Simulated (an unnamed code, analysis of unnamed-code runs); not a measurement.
# The vacancy V_F (F centre) in LiF (Fm-3m) at charge 0, part 2 of 2

One charge state (0) of a vacancy in LiF (Fm-3m), run in a cell of 64 host atoms with 1 F taken out.

unnamed code; plane-wave PAW DFT, PBE0; relaxation and single points of a defect supercell.

So far: Set-up; Relaxing the atoms, PBE0.

## Step 2: Relaxing the atoms, PBE0 (continued)

Level of this step: plane-wave PAW DFT, PBE0; relaxation of all atoms of a defect supercell (unnamed code).

The steps of the relaxation:

```
step  energy less that of the first step (eV)  largest force component (eV/Å)
   1                                   0.0000                          0.3836
   2                                  -0.1981                          0.2042
   3                                  -0.3292                          0.0186
   4                                  -0.3292                          0.0186
   5                                  -0.3298                          0.0023
```

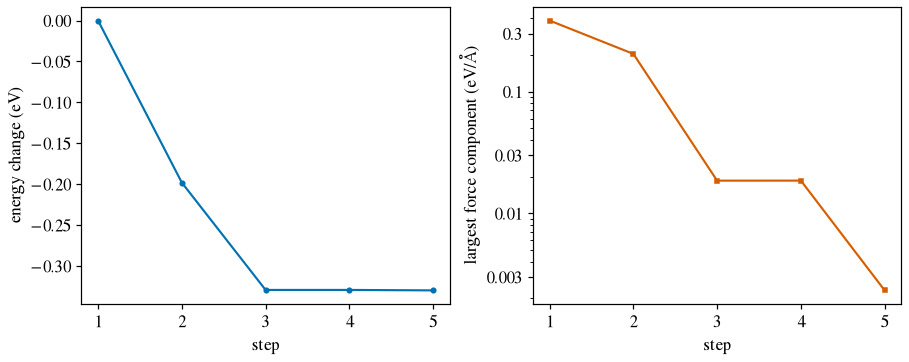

Energy and largest force along the relaxation.

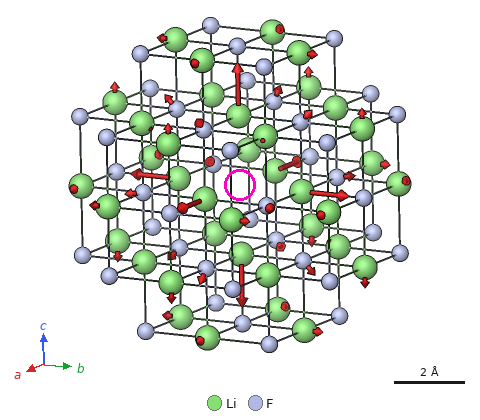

Displacements in the relaxation from the typed sites near the centre, exaggerated, the mean shift taken out; the longest in the cell stands for 0.06 Å. A ring marks the centre wherever it is empty.

The atoms that moved most (Å, from the sites as typed, ahead of the random displacement, the mean shift of all atoms taken out):

```
atom      dx      dy      dz  length
Li19   0.000   0.000  -0.063   0.063
Li27   0.000   0.000   0.063   0.063
Li12   0.000  -0.063   0.000   0.063
Li56   0.063   0.000   0.000   0.063
Li25  -0.063   0.000   0.000   0.063
Li28   0.000   0.063   0.000   0.063
 F21  -0.013   0.000  -0.013   0.018
 F29  -0.013   0.000   0.013   0.018
```

The largest force component ends at 0.0023 eV/Å, within the tolerance of 0.01 eV/Å. The energy fell by 0.33 eV, counted from the randomly displaced start.

Neighbours of the ideal centre at the end:

```
atom  distance (Å)
Li28         2.091
Li25         2.093
Li27         2.096
Li19         2.098
Li56         2.101
Li12         2.103
 F30         2.887
 F31         2.889
 F29         2.890
 F24         2.891
 F21         2.892
 F61         2.893
 F14         2.895
 F60         2.896
 F16         2.898
 F52         2.898
```

## Step 3: Levels and charges at this geometry

This run also reports how far each state near the gap is spread, and the spin density at the nuclei.

Contents of q0_M1.point/input.yaml:

```yaml
crystal:
  checkpoint: "../q0_M1.relax_smeared.run"
  host: checkpoint
basis:
  ecutwfc: 420
  xc_grid: 2
hamiltonian:
  xc: pbe0
kpoints:
  mp_grid: { grid: [1, 1, 1] }
magnetization:
  spin_polarized: true
  initial_magnetization: 1
  spin_locking: { lock_magnetization: hard }
scf:
  occupations: { method: fermi_dirac, width: 0.01 }
  max_iter: 100
output:
  forces: true
  eigenvalues: true
  charged_corrections:
    epsilon: 2.05
    static_epsilon: 11.08
    defect_position: [0.25, 0.5, 0.5]
  eigenstates: { localisation: true }
  populations: true
  efg: {}
  write_density: true
  write_potential: true
  volumetric_format: npy
checkpoint:
  read: "../q0_M1.relax_smeared.run"
  write: "../q0_M1.point.run"
  compress: false
  write_wavefunctions: false
  write_every: 100000
```

On the command line:

```
> dft run input.yaml --threads 4 --pin off --max-ram 11304MiB --backend cpu --events-out ev --progress --plain --runs-dir out
```

Numbers of over 12 decimals in the logs are rounded to 6 here.

Output:

```text
[...]
Warning: at least one further symmetry operation maps every atom of the structure, as the run holds it, onto an atom to within 3.96e-5 (fractional), and is not used: no operation is sought that the atoms, as the run holds them, miss by more than 2.00e-5, [...]
crystal.checkpoint: the structure is that of <dir>, a `relax` run, at its step 5: its result, under pbe0 at a charge of 0 e; 63 atoms read, 0 with a starting moment; crystal.structure_sha256 for this input is
[...]
Crystal: 63 atoms, lattice volume = 538.353 Å³
Basis set: ecut = 420 eV, 10443 PW (Γ), exchange–correlation on 120×120×120 points (8 copies of the dense FFT grid, shifted against one another)
Bands: 220, of which v1, the nominal top of the filled ones, is band 157 counted from 1 (156 counted from 0)
Symmetry: 1 space group operations
[...]
k-points: 1
[...]
Stability of the state it starts from, as read at its close in the collinear treatment: not read, because the functional holds exact exchange (a hybrid, or Hartree-Fock), whose exchange loop this test does not read (fock_operator); its run was given moments
[...]
Frozen-core exchange: fock
[...]
SCF iter   2: F=-31707.484976 eV  HF=-31707.484976 eV  |F-HF|=1.09e-10  |Δ(HF+E_count)|=  3.20e-10  Δρ=3.52e-7 (↑3.52e-7 ↓3.52e-7)  dr2=7.06e-10  dr2_m=3.42e-12  M=1.000 μB ∫|m|=1.017 μB  ethr=3.73e-12 (applied; sched 1.00e-12)  ⟨swp⟩=2.0  Hψ=753  notcnv=0
SCF 1 converged in 2 iterations: F = -31707.484976 eV  dr2 = 7.06e-10
[...]
hybrid outer 1: dexx = +1.955e-11 eV, tail = 1.50e-9 eV
[...]
SCF iter   1: F=—  HF=-31707.484976 eV  |F-HF|=—  |Δ(HF+E_count)|=         —  Δρ=3.48e-7 (↑3.48e-7 ↓3.48e-7)  dr2=6.62e-10  dr2_m=3.30e-12  M=1.000 μB ∫|m|=1.017 μB  β_m=0.30  ethr=5.07e-12 (applied; sched 2.39e-12)  ⟨swp⟩=15.0  Hψ=1026  notcnv=0
SCF iter   2: F=-31707.484976 eV  HF=-31707.484976 eV  |F-HF|=3.64e-11  |Δ(HF+E_count)|=    0.00e0  Δρ=2.29e-7 (↑2.29e-7 ↓2.29e-7)  dr2=2.42e-10  dr2_m=1.64e-12  M=1.000 μB ∫|m|=1.017 μB  ethr=3.73e-12 (applied; sched 1.00e-12)  ⟨swp⟩=2.0  Hψ=753  notcnv=0
SCF 2 converged in 2 iterations: F = -31707.484976 eV  dr2 = 2.42e-10
[...]
Magnetization: 1.0000 μB (157.0000 up, 156.0000 down)
Absolute magnetization: 1.0179 μB (∫|ρ↑−ρ↓|, with the PAW one-centre terms)
[...]
Per-site moments (μB) at R_I (Å): [(5.250096381138805e-5, 0.836882), (0.000127341, 0.838051), (0.000281464, 0.832332), [... 60 left out ...]
Free energy (F): -31707.484976 eV
[...]
Internal energy: -31707.484976 eV  (E = F + TS)
E sigma→0 (E₀):  -31707.484976 eV
Fermi energy:    7.097166 (↑ 8.078609, ↓ 3.585296) eV
[...]
--- Forces (eV/Å), atoms counted from 1 ---
  atom   1  Li     0.00019903     0.00020538     0.00017491
  atom   2  Li     0.00069173     0.00087969     0.00124046
  [... 9 atoms left out ...]
  atom  12  Li     0.00006377     0.00215497     0.00034852
  [... 6 atoms left out ...]
  atom  19  Li    -0.00009391     0.00007534     0.00233196
  [... 4 atoms left out ...]
  atom  24  F     -0.00041635     0.00133935    -0.00105125
  atom  25  Li     0.00193565     0.00028338     0.00009773
  [... 1 atom left out ...]
  atom  27  Li    -0.00013114     0.00018920    -0.00218465
  atom  28  Li    -0.00022027    -0.00183004    -0.00005279
  atom  29  F     -0.00153056    -0.00013943     0.00106742
  atom  30  F     -0.00123826     0.00137159    -0.00040412
  atom  31  F      0.00013565     0.00137461     0.00112635
  [... 24 atoms left out ...]
  atom  56  Li    -0.00204163     0.00005473     0.00015618
  [... 7 atoms left out ...]
  max |Σ_I F_I| component: 2.09e-3 eV/Å
--- PAW observables at the nuclei: V_zz in 10²¹ V/m², potentials from the cell's mean, atoms counted from 1 ---
  [... 22 lines on atoms farther from the defect left out ...]
  atom  12  Li V_zz =    -0.026977   η = 0.0016   by run symmetry: allowed
            electrostatic potential = -166.613400 V   contact ρ = 93.975850 e/Å³   contact ρ_s (e/Å³): all electrons +0.140535, valence +0.135756
  [... 12 lines on atoms farther from the defect left out ...]
  atom  19  Li V_zz =    -0.027052   η = 0.0012   by run symmetry: allowed
[...]
atom  24  F  V_zz =    -0.106588   η = 0.2377   by run symmetry: allowed
[...]
atom  25  Li V_zz =    -0.027028   η = 0.0024   by run symmetry: allowed
[...]
atom  27  Li V_zz =    -0.026931   η = 0.0014   by run symmetry: allowed
[...]
atom  28  Li V_zz =    -0.026939   η = 0.0037   by run symmetry: allowed
[...]
atom  29  F  V_zz =    -0.106929   η = 0.2423   by run symmetry: allowed
[...]
atom  30  F  V_zz =    -0.106528   η = 0.2444   by run symmetry: allowed
[...]
atom  31  F  V_zz =    -0.106874   η = 0.2381   by run symmetry: allowed
[...]
atom  56  Li V_zz =    -0.026895   η = 0.0034   by run symmetry: allowed
[...]
--- Band table (eV) ---
[...]
--- Löwdin populations: 63 sites ---
  site symbol       q [e]    m [muB]
     0     Li      2.2062     0.0011
     1     Li      2.2061     0.0013
  [... 9 atoms left out ...]
    11     Li      2.2793     0.0990
  [... 6 atoms left out ...]
    18     Li      2.2793     0.0990
  [... 4 atoms left out ...]
    23      F      7.7459     0.0086
    24     Li      2.2793     0.0991
  [... 1 atom left out ...]
    26     Li      2.2793     0.0990
    27     Li      2.2793     0.0991
    28      F      7.7459     0.0086
    29      F      7.7459     0.0086
    30      F      7.7459     0.0086
  [... 24 atoms left out ...]
    55     Li      2.2793     0.0990
  [... 7 atoms left out ...]
  spilling = 0.005945 (of n_electrons = 313.000000)
```

Run time: 61 s. Hardware: 4 threads of Arm Neoverse V2, shared host; peak memory 1.4 GiB; 3.9 min of CPU time.

In the SCF lines HF is the Harris–Foulkes energy and dr2 the Hartree energy of the density residual, in eV; the loop may stop once dr2 is under the threshold and the program's other checks hold. Hψ counts applications of the Hamiltonian.

States next to the filling edge at the first k-point, on the run's own zero (eigenstates.tsv). The participation number counts the atoms that a state is spread over, of 63; bands count from 0.

```
spin  band  energy (eV)  occupation  participation  largest share on  share
down   150       -1.730        1.00           23.1               F14   0.07
down   151       -1.730        1.00           23.4               F45   0.07
down   152       -1.730        1.00           18.8               F29   0.07
down   153       -1.537        1.00           32.9               F39   0.04
down   154       -1.537        1.00           32.8                F6   0.04
down   155       -1.537        1.00           32.9               F22   0.04
down   156        8.696        0.00           11.4              Li12   0.12
down   157       10.779        0.00           58.8              Li12   0.02
down   158       12.243        0.00           25.0              Li19   0.09
down   159       12.243        0.00           25.0              Li28   0.09
down   160       12.243        0.00           25.0              Li56   0.08
  up   151       -1.742        1.00           17.5                F6   0.08
  up   152       -1.742        1.00           17.5               F13   0.07
  up   153       -1.543        1.00           32.7               F39   0.04
  up   154       -1.543        1.00           32.6                F6   0.04
  up   155       -1.543        1.00           32.7               F22   0.04
  up   156        5.498        1.00            9.3              Li12   0.13
  up   157       10.659        0.00           61.1               F38   0.02
  up   158       11.770        0.00           16.2              Li19   0.14
  up   159       11.771        0.00           17.7              Li12   0.10
  up   160       11.771        0.00           17.7              Li25   0.10
  up   161       12.225        0.00           58.6              Li18   0.02
```

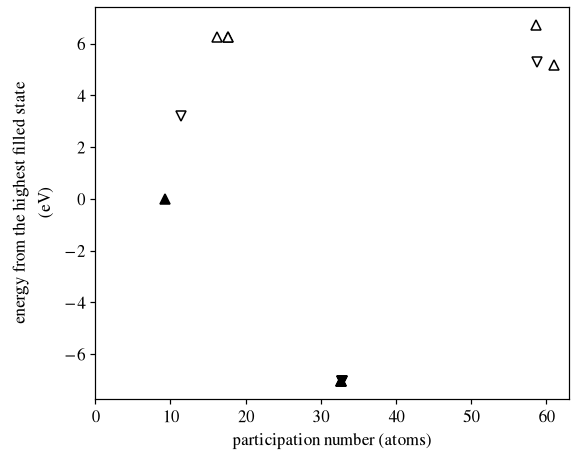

States next to the filling edge at the first k-point: energy against spread. Filled marks are occupied, open marks empty; triangles up and down are the spins.

Under PBE0 at the zone centre alone, the highest filled state is spin up, spread over 9 of 63 atoms, and the lowest empty one, 3.20 eV above it, is spin down, spread over 11 of 63 atoms.

Valence electrons by atom (Löwdin), nearest atoms first, with the excess over far atoms of the same element, which can also hold differences between inequivalent host sites (the log counts sites from 0):

```
atom  distance from the centre (Å)  electrons  excess
Li28                          2.09      2.279   0.073
Li25                          2.09      2.279   0.073
Li27                          2.10      2.279   0.073
Li19                          2.10      2.279   0.073
Li56                          2.10      2.279   0.073
Li12                          2.10      2.279   0.073
 F30                          2.89      7.746   0.002
 F31                          2.89      7.746   0.002
```

The atoms' spheres hold 0.19 of the 1 μB, none over 0.02 μB.

Contact couplings A = (2/3) μ0 ge μB gN μN ρs / (2S h), for each element's most abundant magnetic isotope:

```
atom  isotope  distance from the centre (Å)  contact spin density (e/Å³)  A (MHz)
 F30      19F                          2.89                        0.194    120.7
 F21      19F                          2.89                        0.194    120.7
 F24      19F                          2.89                        0.194    120.7
  F8      19F                          2.90                        0.193    120.6
 F45      19F                          2.90                        0.193    120.6
 F61      19F                          2.89                        0.193    120.6
 F14      19F                          2.90                        0.193    120.6
 F60      19F                          2.90                        0.193    120.6
 F16      19F                          2.90                        0.193    120.6
 F52      19F                          2.90                        0.193    120.6
```

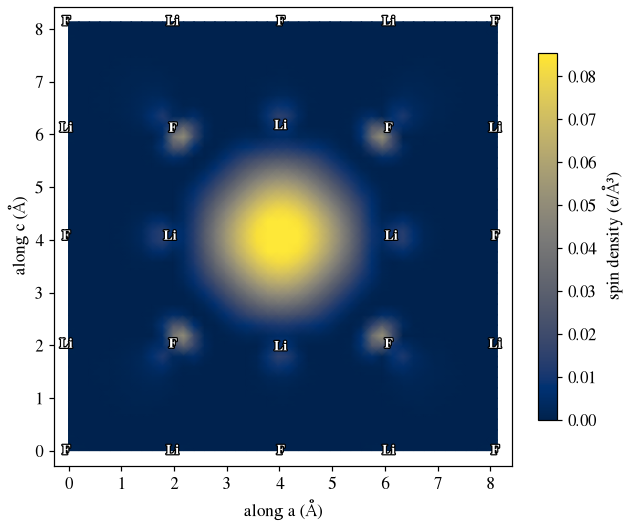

Spin density in the ac plane at fractional y = 0.500, through the centre, with atoms of Li and F within 0.45 Å of it.

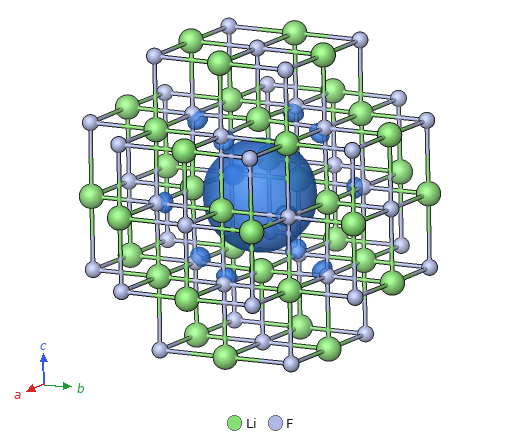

Surface of spin density = 0.02 e/Å³, which holds about 70 % of the integral of its size. Atoms within 5.5 Å of the centre are drawn.

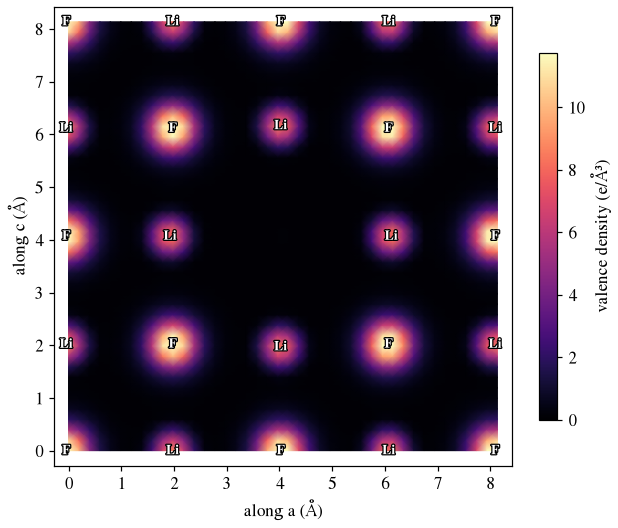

Valence density in the ac plane at fractional y = 0.500, through the centre, with atoms of Li and F within 0.45 Å of it. It is the smooth field of the valence electrons, not physical close to the nuclei.

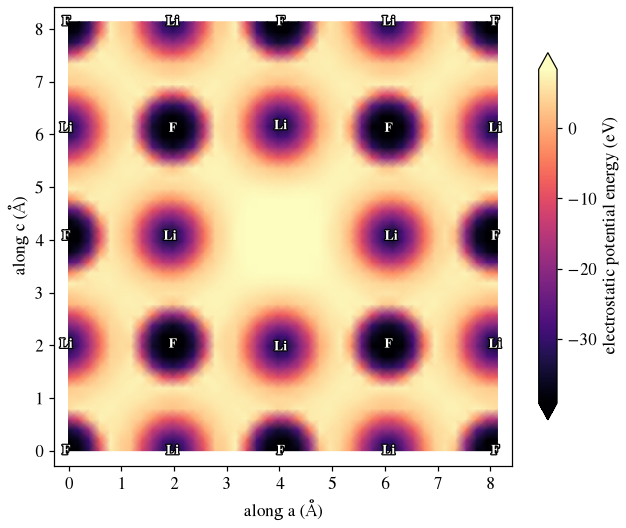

Electrostatic potential energy in the ac plane at fractional y = 0.500, through the centre, with atoms of Li and F within 0.45 Å of it. With pseudopotentials it is smooth inside the atoms' cores, unlike the true potential.

From the caveats of place-levels on the PBE0 run of this state at the zone centre alone, each cut to its opening words:

- charge 0 (1 μB): its only k-point is the zone centre, where a defect's energies can be off by tenths of an eV or more
- charge 0 (1 μB): flagged: stability check not made

## Step 4: What came out

- charge: 0
- total moment: 1.00 μB, locked in the input
- energy gained in the first finished relaxation of this state as set up: 0.33 eV, from the randomly displaced start
- largest displacement from the ideal sites: 0.06 Å
- atoms nearest to the centre: Li 2.09, Li 2.09, Li 2.10, Li 2.10, Li 2.10, Li 2.10 Å
- highest filled state at the first k-point: spin up, spread over 9 of 63 atoms
- lowest empty state at the first k-point: 3.20 eV above it, spin down, spread over 11 of 63 atoms
- largest contact hyperfine coupling: 121 MHz (19F, F30)

In words: At charge 0 the cell relaxes by 0.33 eV from its start (a figure that depends in part on that start) in its first finished relaxation; after the last one (PBE0) atoms stand up to 0.06 Å from the ideal sites; at the first k-point the highest filled state is spread over 9 of 63 atoms and the lowest empty one lies 3.20 eV above it. place-levels (PBE0) holds charge 0 at 1 μB. The energy fell by 0.330 eV from the randomly displaced start; against the sites as typed, Li19 ends farthest off, by 0.06 Å, once the mean shift is taken out. What this leaves open: sampling at the zone centre alone can move energies of charged and open-shell states by tenths of an eV or more in cells of this size; the images are only 8.1 Å apart.

[Logs are printed without paths, hosts, clocks, repeated set-up lines and the standing remarks that a program may print on its own settings, such as how far it seeks lower states.]

[Hosts, paths, dates, database ids (printed as entryN), source tags and the programs' standing remarks are cut or masked in the printed files.]

[A defect's name tells the site on which it was built; relaxed atoms can leave that site.]

[For some hosts the program warned that the k-mesh of the response run may be too coarse for force constants and the static dielectric constant; such warnings are not shown here.]
